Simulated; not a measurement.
## V_O (0) in a 96-atom cell of ZrO2 (P2_1/c)

One charge state (0) of a vacancy in ZrO2 (P2_1/c), run in a cell of 96 host atoms with 1 O taken out.

Calculated with an electronic-structure code; plane-wave PAW DFT, PBEsol; relaxation of all atoms of a supercell; PAW set soft_1.

**1. The starting structure**

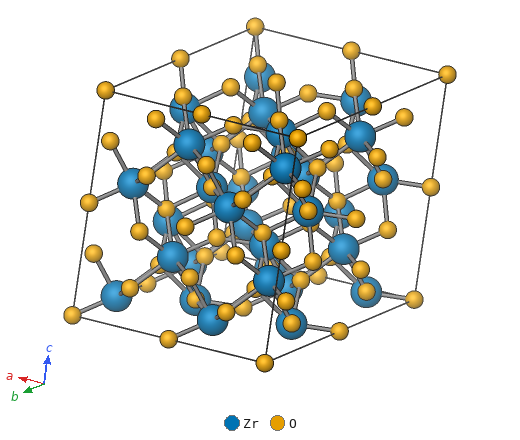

Start, viewed from a free direction; zirconium blue, oxygen orange. Bonds to atoms that aren't drawn are left out. Some periodic images of atoms are drawn too.

The cell holds 95 atoms: 32 Zr and 63 O. Its edges and angles: a = 10.256 Å, b = 10.422 Å, c = 10.592 Å, α = 90.0°, β = 99.6°, γ = 90.0°. It derives from ZrO2 (space group P2_1/c). Nearest the centre at fractional (0.465, 0.418, 0.579): Zr14 at 2.05 Å, Zr87 at 2.06 Å, Zr1 at 2.15 Å, O10 at 2.54 Å, O76 at 2.58 Å, O11 at 2.80 Å, O23 at 2.80 Å, O65 at 2.83 Å.

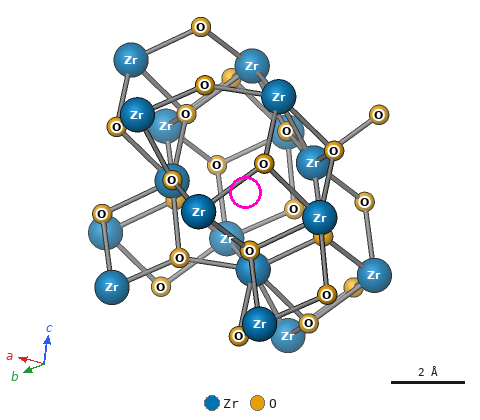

The atoms within 5 Å of the centre. A ring marks the centre wherever it is empty.

The host's dielectric constants go in as inputs: principal values (5.00, 5.46, 5.47) for the electrons alone, principal values (16.87, 21.49, 23.56) with the ions, computed on the host (DFPT, PBEsol).

The cell's shortest repeat is 10.3 Å.

**2. Geometry, PBEsol**

Each atom starts 0.04 Å or so off its site in a random direction. Forces are taken at one point at (¼, ¼, ¼).

Contents of q0.relax/input.yaml:

```yaml
crystal:
  lattice:
    - [5.12791103, 0.0, -0.00711243]
    - [0.0, 5.21122333, 0.0]
    - [-0.87670002, 0.0, 5.22293672]
  atoms:
    - { symbol: Zr, position: [0.722848, 0.956728, 0.790526] }
    - { symbol: Zr, position: [0.722848, 0.543272, 0.290526] }
    - { symbol: Zr, position: [0.277152, 0.456728, 0.709474] }
    - { symbol: Zr, position: [0.277152, 0.043272, 0.209474] }
    - { symbol: O, position: [0.069978, 0.163527, 0.841349] }
    - { symbol: O, position: [0.069978, 0.336473, 0.341349] }
    - { symbol: O, position: [0.551339, 0.257718, 0.020488] }
    - { symbol: O, position: [0.448661, 0.757718, 0.479512] }
    - { symbol: O, position: [0.551339, 0.242282, 0.520488] }
    - { symbol: O, position: [0.448661, 0.742282, 0.979512] }
    - { symbol: O, position: [0.930022, 0.663527, 0.658651] }
    - { symbol: O, position: [0.930022, 0.836473, 0.158651] }
  supercell: [2, 2, 2]
  defects: [{ vacancy: 23 }]
basis:
  ecutwfc: 420
  xc_grid: 2
hamiltonian:
  xc: pbesol
  pseudopotentials: { kind: paw, paw: { folder: soft_1 }, xc_functional: pbe }
kpoints:
  mp_grid: { grid: [1, 1, 1], shift: [0.25, 0.25, 0.25] }
scf:
  occupations: { method: fixed }
  max_iter: 100
output:
  forces: true
  charged_corrections:
    epsilon: [[5.4, 0.0, 0.17], [0.0, 5.46, 0.0], [0.17, 0.0, 5.07]]
    static_epsilon: [[23.33, 0.0, 1.23], [0.0, 21.49, 0.0], [1.23, 0.0, 17.1]]
    defect_position: [0.465011, 0.418237, 0.579326]
relax:
  f_tol: 0.015
  max_steps: 60
  random_displacement: { amplitude: 0.04, seed: 7435 }
checkpoint:
  write: "../q0.relax.run"
  compress: false
  write_wavefunctions: true
  write_every: 100000
```

The run is started by

```sh
$ dft run input.yaml --threads 32 --pin off --max-ram 84787MiB --backend cuda --events-out ev --progress --plain --runs-dir out --max-vram 78GiB
```

Numbers of over 12 decimals in the logs are rounded to 6 here.

The log of the run:

```text
[... repeated set-up lines and file paths are left out, and long positions are rounded to six places ...]
Engine: dft, aarch64-unknown-linux-gnu
Pseudopotentials: kind: paw
Pseudopotential: Zr, paw, valence charge 12, recommended cutoff 420 eV (normal), soft_1/Zr.paw
Pseudopotential: O, paw, valence charge 6, recommended cutoff 420 eV (normal), soft_1/O.paw
Functional definition: PBEsol
  exchange = pbesol_x
  correlation = pbesol_c
[...]
Crystal: 95 atoms, lattice volume = 1116.307 Å³
Basis set: ecut = 420 eV, 21833 PW (Γ), exchange–correlation on 144×144×144 points (8 copies of the dense FFT grid, shifted against one another)
Bands: 476, of which v1, the nominal top of the filled ones, is band 381 counted from 1 (380 counted from 0)
Symmetry: 1 space group operations
k-points: 1
Non-local potential: Zr, projectors of the file, l = 0: 3, l = 1: 2, l = 2: 2, l = 3: 1
Non-local potential: O, projectors of the file, l = 0: 2, l = 1: 2, l = 2: 1
PAW form: soft (Blöchl's): semilocal exchange-correlation on the pseudo side does not see the compensation charge
PAW frozen core: Zr, regenerated for the run's functional, and the local potential with it (the file was generated under x = pbe(κ = 0.804, μ = 0.219515), c = pbe(β = 0.066725))
PAW frozen core: O, regenerated for the run's functional, and the local potential with it (the file was generated under x = pbe(κ = 0.804, μ = 0.219515), c = pbe(β = 0.066725))
PAW one-centre angular grid: Zr, 590 points (default); XC on 64 Gauss nodes
PAW one-centre angular grid: O, 110 points (default); XC on 64 Gauss nodes
Initial density: superposition of atomic densities (chi_scale 0.1, normalization cell, long waves kept (reshape's long-wave potential 0.28 eV rms))
Initial wavefunctions: pseudopotential atomic-orbital guess
[...]
Functional: x = pbesol(κ = 0.804, μ = 0.123457), c = pbesol(β = 0.046)
SCF iter   1: F=—  HF=-167623.919630 eV  |Δ(HF+E_count)|=         —  Δρ=5.20e-2  dr2=3.04e1  Hψ=1450
preconditioner: auto → Resta (q_TF=auto, 2.560 Å⁻¹)  ε∞=4.1  [insulator: Δε(μ)=1.479 eV  Ē_g=16.744 eV  n_scr=316 (ndim 8)  ℏωp=29.4 eV  f_vac=0.000  ε∞_Penn≈4.1]
SCF iter   2: F=—  HF=-167620.976946 eV  |Δ(HF+E_count)|=    2.94e0  Δρ=3.02e-2  dr2=9.42e0  Hψ=513
[...]
SCF iter  10: F=-167619.819074 eV  HF=-167619.819075 eV  |Δ(HF+E_count)|=   2.15e-6  Δρ=1.24e-5  dr2=1.52e-6  Hψ=1361
SCF 1 converged in 10 iterations: F = -167619.819074 eV  dr2 = 1.52e-6
  greatest PAW one-centre occupation: 0.996 electrons in one spin orbital (limit 2), on the Zr atom at site 36 (counted from 0), in its partial waves of l = 0
relax step   1: F+E_penalty+E_count = -167619.81907395 eV  Δ(F+E_penalty+E_count) = +0.000e0 eV  max|allowed force component| = 1.332e0 eV/Å  Δτ_max = 0.0000 Å  (10 SCF iters, dr2 threshold 5.63e-6 eV, accepted)
[... the SCF cycles and remarks between the steps are left out from here to the last step ...]
relax step   2: F+E_penalty+E_count = -167620.81815930 eV  Δ(F+E_penalty+E_count) = -9.991e-1 eV  max|allowed force component| = 7.837e-1 eV/Å  Δτ_max = 0.1023 Å  (6 SCF iters, dr2 threshold 1.00e-4 eV, accepted)
relax step   3: F+E_penalty+E_count = -167621.20981330 eV  Δ(F+E_penalty+E_count) = -3.917e-1 eV  max|allowed force component| = 1.194e-1 eV/Å  Δτ_max = 0.0599 Å  (5 SCF iters, dr2 threshold 3.84e-5 eV, accepted)
relax step   4: F+E_penalty+E_count = -167621.22220649 eV  Δ(F+E_penalty+E_count) = -1.239e-2 eV  max|allowed force component| = 8.425e-2 eV/Å  Δτ_max = 0.0332 Å  (7 SCF iters, dr2 threshold 8.91e-7 eV, accepted)
relax step   5: F+E_penalty+E_count = -167621.22449362 eV  Δ(F+E_penalty+E_count) = -2.287e-3 eV  max|allowed force component| = 2.163e-2 eV/Å  Δτ_max = 0.0094 Å  (6 SCF iters, dr2 threshold 4.44e-7 eV, accepted)
relax step   6: F+E_penalty+E_count = -167621.22467234 eV  Δ(F+E_penalty+E_count) = -1.787e-4 eV  max|allowed force component| = 1.785e-2 eV/Å  Δτ_max = 0.0089 Å  (6 SCF iters, accepted)
[...]
SCF iter   1: F=—  HF=-167621.220589 eV  |Δ(HF+E_count)|=         —  Δρ=1.93e-4  dr2=2.62e-4  Hψ=947
[...]
SCF iter   2: F=—  HF=-167621.220559 eV  |Δ(HF+E_count)|=   3.04e-5  Δρ=1.05e-4  dr2=7.43e-5  Hψ=766
SCF iter   3: F=—  HF=-167621.224732 eV  |Δ(HF+E_count)|=   4.17e-3  Δρ=5.21e-5  dr2=2.47e-5  Hψ=623
SCF iter   4: F=—  HF=-167621.224728 eV  |Δ(HF+E_count)|=   4.33e-6  Δρ=9.28e-6  dr2=7.72e-7  Hψ=632
SCF iter   5: F=-167621.224728 eV  HF=-167621.224728 eV  |Δ(HF+E_count)|=   1.09e-7  Δρ=3.02e-6  dr2=8.86e-8  Hψ=1885
SCF 7 converged in 5 iterations: F = -167621.224728 eV  dr2 = 8.86e-8
relax step   7: F+E_penalty+E_count = -167621.22472767 eV  Δ(F+E_penalty+E_count) = -5.533e-5 eV  max|allowed force component| = 1.293e-2 eV/Å  Δτ_max = 0.0104 Å  (5 SCF iters, accepted)
[...]
NSCF: frozen V_eff on 1 k-points
the band table was solved once a step of the walk had ended and its energy, with any forces and stress, was formed, with the checks that follow a solve (2511 applications of the Hamiltonian). They found nothing against the state; [...]
SCF converged after 5 iterations
Free energy (F): -167621.224728 eV
Harris-Foulkes:  -167621.224728 eV  (|F-HF|=1.03e-8)
Internal energy: -167621.224728 eV  (E = F + TS)
E sigma→0 (E₀):  -167621.224728 eV
Fermi energy:    13.215690 eV
--- Per-component energies (eV) ---
  E_band       = -2986.639955
  E_kinetic    = 20778.318645
  E_local      = -39699.515946  (includes V_loc(G=0)·N_el)
  E_nonlocal   = 5668.758471
  E_hartree    = 13822.088321
  E_xc         = -9426.443797
  E_vxc        = -11624.316329  (∫ρ·V_xc dr)
  E_paw        = -102981.641347  (= ΣΔE_a)
  E_vpaw       = -5754.110945  (= ΣTr[D̂ρ^β])
  E_aug_tail   = 0.048210  (compensation charges beyond the density's cutoff)
  E_ewald      = -55790.363497
  E_core_change = 7.526210  (= ΣΔE_core)
  E_smearing   = -0.000000  (= −TS)
  E_closure    = 0.000000  (closes the sum)
  Σ components = -167621.224728   (vs F -167621.224728, Δ=0.00e0)
--- Forces (eV/Å), atoms counted from 1 ---
  atom   1  Zr    -0.00306778     0.00409273    -0.00458516
  atom   2  Zr     0.00153025     0.00310167    -0.00420332
  [... 4 atoms left out ...]
  [... 89 more lines of this table ...]
  max |Σ_I F_I| component: 3.03e-5 eV/Å
--- Band table (eV) ---
  k-point 0: bands = ["-36.9518", "-36.9428", "-36.9399", "-36.9354", "-36.9287", "-36.9261", "-36.9215", "-36.9170", "-36.9148", [... rest cut ...]
--- Relaxed structure (7 steps of the walk, 7 accepted, 0 SCFs on fresh bases) ---
  F+E_penalty+E_count = -167621.22472767 eV   max|allowed force component| = 1.293e-2 eV/Å
  atoms:
    - { symbol: Zr, position: [0.361484, 0.479404, 0.393203] }
    - { symbol: Zr, position: [0.360521, 0.271675, 0.144552] }
    [... 4 atoms left out ...]
  [... 89 more lines of this table ...]
```

It took 9.2 s on 1 × NVIDIA GB200 with 32 threads of Arm Neoverse V2, shared host; peak memory 1.5 GiB.

Relaxation path:

| step | energy less that of the first step (eV) | largest force component (eV/Å) |
| --- | --- | --- |
| 1 | 0.0000 | 1.3324 |
| 2 | -0.9991 | 0.7837 |
| 3 | -1.3907 | 0.1194 |
| 4 | -1.4031 | 0.0843 |
| 5 | -1.4054 | 0.0216 |
| 6 | -1.4056 | 0.0178 |
| 7 | -1.4057 | 0.0129 |

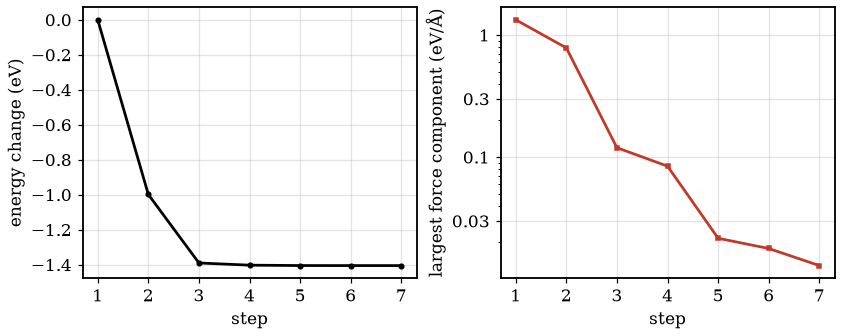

Energy and largest force along the relaxation.

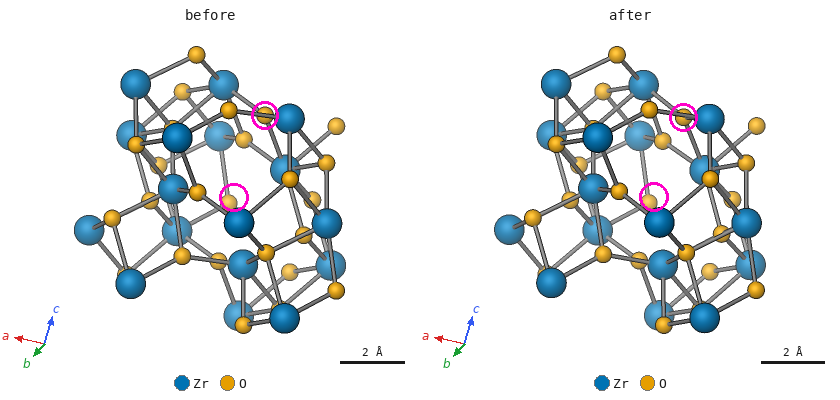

Before and after: the atoms that start within 5 Å of the centre. O23, which moves most, is ringed if it is among them. A ring with no atom in it marks the empty centre.

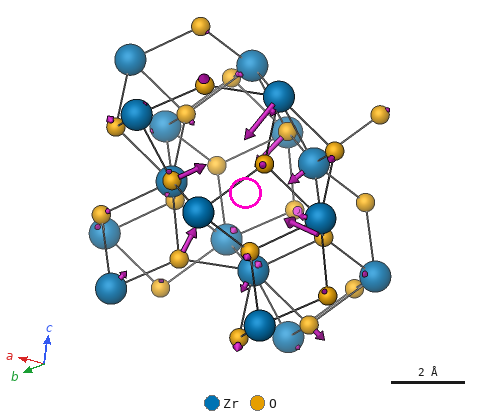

Displacements in the relaxation from the typed sites near the centre, exaggerated, the mean shift taken out; the longest in the cell stands for 0.08 Å. A ring marks the centre wherever it is empty.

The atoms that moved most (Å, from the sites as typed, ahead of the random displacement, the mean shift of all atoms taken out):

| atom | dx | dy | dz | length |
| --- | --- | --- | --- | --- |
| O23 | 0.033 | 0.045 | -0.064 | 0.085 |
| O10 | 0.082 | -0.006 | 0.011 | 0.083 |
| O65 | 0.024 | 0.051 | -0.047 | 0.074 |
| O89 | -0.026 | -0.049 | 0.017 | 0.058 |
| O76 | -0.006 | -0.032 | 0.042 | 0.053 |
| O77 | -0.016 | -0.025 | 0.026 | 0.040 |
| Zr14 | 0.019 | 0.023 | -0.022 | 0.037 |
| O71 | 0.023 | -0.014 | -0.010 | 0.029 |

The largest force component ends at 0.0129 eV/Å, within the tolerance of 0.015 eV/Å. The energy fell by 1.41 eV, counted from the randomly displaced start.

The atoms nearest to the centre after the run:

| atom | distance (Å) |
| --- | --- |
| Zr14 | 2.013 |
| Zr87 | 2.061 |
| Zr1 | 2.173 |
| O10 | 2.465 |
| O76 | 2.529 |
| O23 | 2.715 |
| O65 | 2.771 |
| O89 | 2.785 |
| O11 | 2.786 |

**3. A series in cutoff**

Contents of q0.e250/input.yaml:

```yaml
crystal:
  checkpoint: "../q0.relax.run"
  host: checkpoint
basis:
  ecutwfc: 250
  xc_grid: 2
hamiltonian:
  xc: pbesol
  pseudopotentials: { kind: paw, paw: { folder: soft_1 }, xc_functional: pbe }
kpoints:
  mp_grid: { grid: [1, 1, 1], shift: [0.25, 0.25, 0.25] }
scf:
  occupations: { method: fixed }
  max_iter: 100
output:
  forces: true
  charged_corrections:
    epsilon: [[5.4, 0.0, 0.17], [0.0, 5.46, 0.0], [0.17, 0.0, 5.07]]
    static_epsilon: [[23.33, 0.0, 1.23], [0.0, 21.49, 0.0], [1.23, 0.0, 17.1]]
    defect_position: [0.465011, 0.418237, 0.579326]
  eigenvalues: true
checkpoint:
  write: "../q0.e250.run"
  compress: false
  write_wavefunctions: false
  write_every: 100000
```

Single points on the same structure, on 1 × NVIDIA GB200 with 32 threads of Arm Neoverse V2, shared host:

| setting | threads | energy less the last (eV) | largest force (eV/Å) | SCF cycles | time | peak memory (GiB) |
| --- | --- | --- | --- | --- | --- | --- |
| ecutwfc 250 | 32 | 93.9790 | 0.151 | 12 | 2.1 s | 1.2 |
| ecutwfc 300 | 32 | 21.6438 | 0.071 | 12 | 2.2 s | 1.2 |
| ecutwfc 350 | 32 | 3.9925 | 0.022 | 12 | 2.3 s | 1.2 |
| ecutwfc 420 | 32 | 0.2475 | 0.013 | 12 | 2.6 s | 1.2 |
| ecutwfc 500 | 32 | 0.0447 | 0.013 | 12 | 3 s | 1.2 |
| ecutwfc 600 | 32 | 0.0158 | 0.013 | 12 | 2.8 s | 1.3 |
| ecutwfc 750 | 32 | 0.0000 | 0.013 | 12 | 3.2 s | 1.2 |

**4. Outcome**

| Property | Result |
| --- | --- |
| charge | 0 |
| total moment | none, the run has no spin polarisation |
| energy gained in the first finished relaxation of this state as set up | 1.41 eV, from the randomly displaced start |
| largest displacement from the ideal sites | 0.08 Å |
| atoms nearest to the centre | Zr 2.01, Zr 2.06, Zr 2.17, O 2.46, O 2.53, O 2.72, O 2.77 Å |

What this shows: At charge 0 the cell relaxes by 1.41 eV from its start (a figure that depends in part on that start) in its first finished relaxation; after the last one (PBEsol) atoms stand up to 0.08 Å from the ideal sites. The energy fell by 1.406 eV from the randomly displaced start; against the sites as typed, O23 ends farthest off, by 0.08 Å, once the mean shift is taken out. The character of the states at the filling edge was not obtained, because no run with that analysis finished for this charge. What this leaves open: one k-point off the zone centre stands for the whole zone; PBEsol makes the gap too small and tends to spread out bound carriers.

[Logs are printed without paths, hosts, clocks, repeated set-up lines and the standing remarks that a program may print on its own settings, such as how far it seeks lower states.]

[Hosts, paths, dates, database ids (printed as entryN), source tags and the programs' standing remarks are cut or masked in the printed files.]

[A defect's name tells the site on which it was built; relaxed atoms can leave that site.]

[For some hosts the program warned that the k-mesh of the response run may be too coarse for force constants and the static dielectric constant; such warnings are not shown here.]
